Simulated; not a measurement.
# Run report: Mo$_{3}$S, single-point calculation

- system: Mo$_{3}$S (slab, 4 atoms in the cell)
- method: DFT, PBE, plane waves, PAW, PAW set soft_1, no spin polarisation

The structure derives from an entry of the Crystallography Open Database. Figures and captions count atoms from 1; the log counts them from 0 in places.

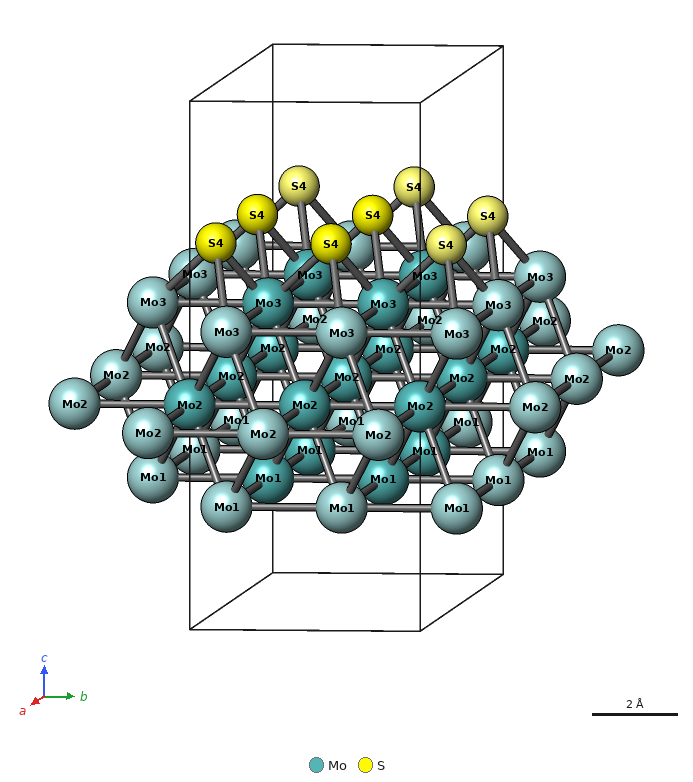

Figure 1. The input geometry (ball-and-stick view of the 2 × 2 repeat of the cell, with the vacuum cut short, seen slightly off an axis; neighbours outside the cell are drawn fainter; atoms are numbered from 1 in the order of the input). Near neighbours in the crystal (not all of them lie inside the picture): Mo has 6 Mo at 2.67 to 2.74 Å; Mo has 8 Mo at 2.67 to 2.74 Å; Mo has 6 Mo at 2.67 to 2.74 Å and 3 S at 2.27 to 2.45 Å; S has 3 Mo at 2.27 to 2.45 Å.

**Input**
```yaml
crystal:
  lattice:
    - [2.7370454664, 0.0, 0.0]
    - [-0.9123484888, 2.5805112129, 0.0]
    - [0.0, 0.0, 19.8082440452]
  atoms:
    - { symbol: Mo, position: [0.5, 0.5, 0.2019361227] }
    - { symbol: Mo, position: [0.0, 0.0, 0.3106875856] }
    - { symbol: Mo, position: [0.5, 0.5, 0.4194336472] }
    - { symbol: S, position: [0.8333333333, 1.1666666667, 0.5058807246] }
kpoints:
  mp_grid: { grid: [8, 8, 1] }
hamiltonian:
  xc: pbe
  pseudopotentials: { kind: paw, paw: { folder: soft_1 } }
scf:
  occupations: { method: gaussian, width: 0.1 }
output:
  forces: true
  eigenvalues: true
efield:
  axis: 3
  dipole_correction: true
  ramp_width: 0.04
```

Hardware: 1 thread of Intel Xeon @ 2.50GHz (Skylake/Cascade Lake), 32 GiB of memory available, shared host.

Launch command:
```bash
dft run input.yaml --threads 1 --pin off --max-ram 3072MiB --backend cpu --events-out ev --progress --plain --runs-dir out
```

**The program's output**
```
Engine: dft, x86_64-unknown-linux-gnu
Pseudopotentials: kind: paw
Pseudopotential: Mo, paw, valence charge 14, recommended cutoff 420 eV (normal), [file]
Pseudopotential: S, paw, valence charge 6, recommended cutoff 420 eV (normal), [file]
Functional definition: PBE
  parameter kappa = 0.804
  parameter beta = 0.06672455060314922
  exchange = pbe_x(kappa = kappa, mu = beta*pi^2/3)
  correlation = pbe_c(beta = beta)
Crystal: 4 atoms, lattice volume = 139.905 Å³
Basis set: ecut = 420 eV, 2761 PW (Γ), exchange–correlation on 40×40×270 points (8 copies of the dense FFT grid, shifted against one another)
Bands: 29, of which v1, the nominal top of the filled ones, is band 24 counted from 1 (23 counted from 0)
Symmetry: 2 space group operations
Space group: Cm (ITA 8), of the structure as read, at distance tolerance 5.2e-5 Å
k-points: 21 of 64 (time reversal used)
Non-local potential: Mo, projectors of the file, l = 0: 3, l = 1: 2, l = 2: 2, l = 3: 1
Non-local potential: S, projectors of the file, l = 0: 2, l = 1: 2, l = 2: 1
PAW form: soft (Blöchl's): semilocal exchange-correlation on the pseudo side does not see the compensation charge
PAW one-centre angular grid: Mo, 590 points (default); XC on 64 Gauss nodes
PAW one-centre angular grid: S, 110 points (default); XC on 64 Gauss nodes
Initial density: superposition of atomic densities (neutral atoms: chi_scale 0, normalization atom)
Initial wavefunctions: pseudopotential atomic-orbital guess
Functional: x = pbe(κ = 0.804, μ = 0.2195149727645171), c = pbe(β = 0.06672455060314922)
SCF iter   1: F=—  HF=-15771.466544 eV  |F-HF|=—  |Δ(HF+E_count)|=         —  Δρ=6.25e-2  dr2=1.15e1  ethr=3.10e-3  p=-0.000 e·Å  D=-2.19e-7 V/Å  ΔV_dip=0.00 eV  dr2_dipole=8.40e-1  V_vac-E_F(+/−)=6.17/6.17 eV  ⟨swp⟩=8.8  Hψ=3457  notcnv=0
efield: sawtooth ramp at fractional position 0.8339 (placed from the atoms, in the widest stretch of the axis that holds none; the zero of the levels goes with the place), width 0.0400; the density the first Hamiltonian is built on has a dipole p = -0.000 e·Å; the dipole correction subtracts the counter field D = -2.19e-7 V/Å, which shifts the + side's vacuum level by +0.00 eV against the − side's; the planar-averaged density in the ramp window peaks in size at 6.2e-7 e/Å³
preconditioner: auto → LDOS  [metal: Δε(μ)=0.008 eV  Ē_g=5.845 eV  σ=0.100 eV  W_gap=0.04  n_scr=14 (ndim 8)  ℏωp=15.4 eV  f_vac=0.506  D(μ)=4.37/eV (n_scr^D=14)  β→1.0]
SCF iter   2: F=—  HF=-15769.568877 eV  |F-HF|=—  |Δ(HF+E_count)|=    1.90e0  Δρ=4.09e-2  dr2=2.33e0  ethr=3.10e-3  p=0.057 e·Å  D=7.39e-2 V/Å  ΔV_dip=-1.46 eV  dr2_dipole=7.12e-2  V_vac-E_F(+/−)=3.85/5.31 eV  ⟨swp⟩=4.0  Hψ=1767  notcnv=0  defer=9
SCF iter   3: F=—  HF=-15769.158387 eV  |F-HF|=—  |Δ(HF+E_count)|=   4.10e-1  Δρ=9.60e-3  dr2=3.25e-1  ethr=3.10e-3  p=0.009 e·Å  D=1.19e-2 V/Å  ΔV_dip=-0.24 eV  dr2_dipole=4.88e-2  V_vac-E_F(+/−)=4.97/5.21 eV  ⟨swp⟩=3.3  Hψ=1575  notcnv=0  defer=9
SCF iter   4: F=—  HF=-15769.116197 eV  |F-HF|=—  |Δ(HF+E_count)|=   4.22e-2  Δρ=3.27e-3  dr2=2.57e-2  ethr=6.77e-4  p=0.010 e·Å  D=1.26e-2 V/Å  ΔV_dip=-0.25 eV  dr2_dipole=1.64e-3  V_vac-E_F(+/−)=4.70/4.95 eV  ⟨swp⟩=2.8  Hψ=1149  notcnv=0  defer=8
SCF iter   5: F=—  HF=-15769.112154 eV  |F-HF|=—  |Δ(HF+E_count)|=   4.04e-3  Δρ=1.22e-3  dr2=2.79e-3  ethr=5.34e-5  p=0.006 e·Å  D=7.99e-3 V/Å  ΔV_dip=-0.16 eV  dr2_dipole=3.88e-4  V_vac-E_F(+/−)=4.69/4.84 eV  ⟨swp⟩=2.8  Hψ=1214  notcnv=0  defer=8
SCF iter   6: F=—  HF=-15769.112758 eV  |F-HF|=—  |Δ(HF+E_count)|=   6.05e-4  Δρ=4.66e-4  dr2=4.44e-4  ethr=5.82e-6  p=0.003 e·Å  D=4.16e-3 V/Å  ΔV_dip=-0.08 eV  dr2_dipole=9.25e-5  V_vac-E_F(+/−)=4.68/4.76 eV  ⟨swp⟩=2.5  Hψ=991  notcnv=0  defer=8
SCF iter   7: F=—  HF=-15769.112910 eV  |F-HF|=—  |Δ(HF+E_count)|=   1.52e-4  Δρ=1.08e-4  dr2=3.66e-5  ethr=9.25e-7  p=0.001 e·Å  D=1.27e-3 V/Å  ΔV_dip=-0.03 eV  dr2_dipole=3.20e-7  V_vac-E_F(+/−)=4.68/4.70 eV  ⟨swp⟩=2.2  Hψ=816  notcnv=0  defer=8
SCF iter   8: F=—  HF=-15769.112939 eV  |F-HF|=—  |Δ(HF+E_count)|=   2.87e-5  Δρ=4.38e-5  dr2=7.64e-6  ethr=7.61e-8  p=0.000 e·Å  D=1.55e-5 V/Å  ΔV_dip=-0.00 eV  dr2_dipole=2.74e-7  V_vac-E_F(+/−)=4.68/4.68 eV  ⟨swp⟩=2.7  Hψ=1035  notcnv=0  defer=8
SCF iter   9: F=—  HF=-15769.112939 eV  |F-HF|=—  |Δ(HF+E_count)|=   2.27e-7  Δρ=1.31e-5  dr2=7.42e-7  ethr=1.59e-8  p=-0.000 e·Å  D=-2.76e-4 V/Å  ΔV_dip=0.01 eV  dr2_dipole=2.23e-7  V_vac-E_F(+/−)=4.68/4.67 eV  ⟨swp⟩=2.4  Hψ=822  notcnv=0  defer=8
SCF iter  10: F=-15769.112939 eV  HF=-15769.112939 eV  |F-HF|=2.04e-8  |Δ(HF+E_count)|=   1.69e-7  Δρ=4.19e-6  dr2=3.35e-8  ethr=2.08e-10  p=-0.000 e·Å  D=-3.08e-4 V/Å  ΔV_dip=0.01 eV  dr2_dipole=1.18e-9  V_vac-E_F(+/−)=4.68/4.67 eV  ⟨swp⟩=10.7  Hψ=3300  notcnv=0
SCF 1 converged in 10 iterations: F = -15769.112939 eV  dr2 = 3.35e-8
  greatest PAW one-centre occupation: 0.999 electrons in one spin orbital (limit 2), on the Mo atom at site 1 (counted from 0), in its partial waves of l = 0
```

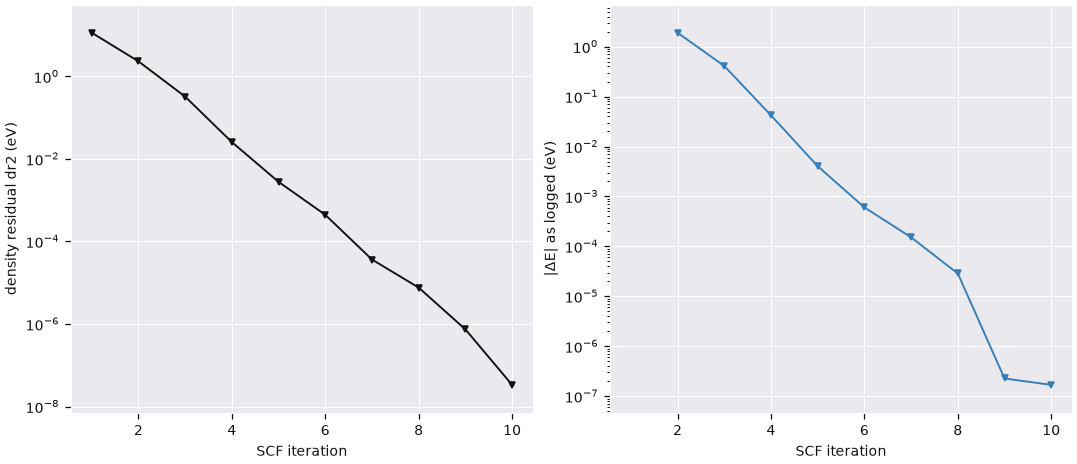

Figure 2. Convergence of the self-consistent field: density residual dr2 and size of the energy change against the SCF iteration. The residual falls at every step.

```
SCF converged after 10 iterations
Free energy (F): -15769.112939 eV
Harris-Foulkes:  -15769.112939 eV  (|F-HF|=2.04e-8)
Internal energy: -15769.095345 eV  (E = F + TS)
E sigma→0 (E₀):  -15769.104142 eV
Entropy (-TS):   -0.017595 eV (-4.399 meV/atom)
Fermi energy:    5.607056 eV
Dipole field:    D = -0.000253 V/Å  (p = -0.000195 e·Å, saw-weighted, corrected)
Work function:   Φ+ = 4.6783 eV   Φ− = 4.6733 eV
Levels:          The Fermi level and band energies are counted from a zero that moves with the ramp; work functions are not
--- Per-component energies (eV) ---
  E_band       = -827.657841
  E_kinetic    = 1378.100445
  E_local      = -40887.765113  (includes V_loc(G=0)·N_el)
  E_nonlocal   = 481.209386
  E_hartree    = 19717.025961
  E_xc         = -618.559253
  E_vxc        = -743.149880  (∫ρ·V_xc dr)
  E_paw        = -10244.847204  (= ΣΔE_a)
  E_vpaw       = -490.097544  (= ΣTr[D̂ρ^β])
  E_aug_tail   = 0.000149  (compensation charges beyond the density's cutoff)
  E_efield     = 0.000000  (sawtooth field / dipole correction)
  E_vefield    = -0.004521  (∫n·V_field dr)
  E_ewald      = 14405.740284
  E_smearing   = -0.017595  (= −TS)
  E_closure    = 0.000000  (closes the sum)
  Σ components = -15769.112939   (vs F -15769.112939, Δ=0.00e0)
--- Forces (eV/Å), atoms counted from 1 ---
  atom   1  Mo    -0.08555308     0.06049516     0.01367051
  atom   2  Mo    -0.04113937     0.02908993    -1.05191652
  atom   3  Mo    -0.60711574     0.42929565     1.00500194
  atom   4  S      0.73382292    -0.51889116     0.03319168
  max |Σ_I F_I| component: 5.24e-5 eV/Å
--- Band table (eV; the first three rows and the last of 21) ---
  k-point 0: bands = ["-55.7456", "-55.5727", "-55.4056", "-30.3129", "-29.7695", "-29.4963", "-29.2171", "-29.1336", "-29.1217", "-28.9884", "-28.9389", "-28.8253", "-10.0601", "-1.4103", "-0.3890", "0.5827", "1.8360", "2.6233", "2.7977", "3.9048", "4.2602", "4.3275", "4.3994", "5.1275", "5.9508", "6.3667", "6.7526", "6.9004", "7.2371"]
  k-point 1: bands = ["-55.7207", "-55.5536", "-55.3933", "-30.2664", "-29.8212", "-29.5436", "-29.3444", "-29.1921", "-29.1195", "-29.0605", "-29.0016", "-28.8775", "-9.8155", "-0.9852", "-0.0055", "1.0251", "1.7293", "2.5156", "2.9659", "3.6208", "3.8724", "3.9149", "4.5893", "5.0908", "5.5104", "6.0411", "6.4921", "6.8477", "7.1838"]
  k-point 2: bands = ["-55.6592", "-55.5069", "-55.3648", "-30.1759", "-30.0137", "-29.7680", "-29.5443", "-29.3553", "-29.2714", "-29.1276", "-29.0559", "-28.9021", "-9.1450", "-0.2265", "0.3177", "1.0597", "1.7081", "2.4602", "2.8777", "3.2463", "3.3635", "4.0011", "4.2970", "4.6860", "6.1035", "6.4363", "6.6281", "6.8897", "7.2121"]
  k-point 20: bands = ["-55.5005", "-55.3519", "-55.2120", "-30.4066", "-30.1450", "-30.0008", "-29.9188", "-29.8811", "-29.6929", "-29.5336", "-29.3845", "-29.0878", "-6.6638", "-1.8277", "0.1374", "0.6076", "0.9709", "1.0325", "1.3152", "2.6209", "3.2489", "4.3341", "5.9843", "6.1183", "6.5909", "7.2223", "8.4748", "8.7804", "9.4095"]
```

**Key numbers**

| quantity | value |
| --- | --- |
| outcome | converged |
| electrons treated | 48 |
| free energy | −15769.1129 eV |
| Fermi energy | 5.607 eV |
| gap on the k-point mesh | none (metallic) |
| largest force (length of the vector) | 1.250 eV/Å |
| wall time | 8.5 s |
| peak memory | 0.4 GiB |

**Notes**

Settings chosen away from the usual ones: kpoints.mp_grid.grid set to [8, 8, 1] (from [10, 10, 1]); basis.ecutwfc removed. These settings are looser than, or depart from, a standard set-up, so the numbers are not reference values for this system.
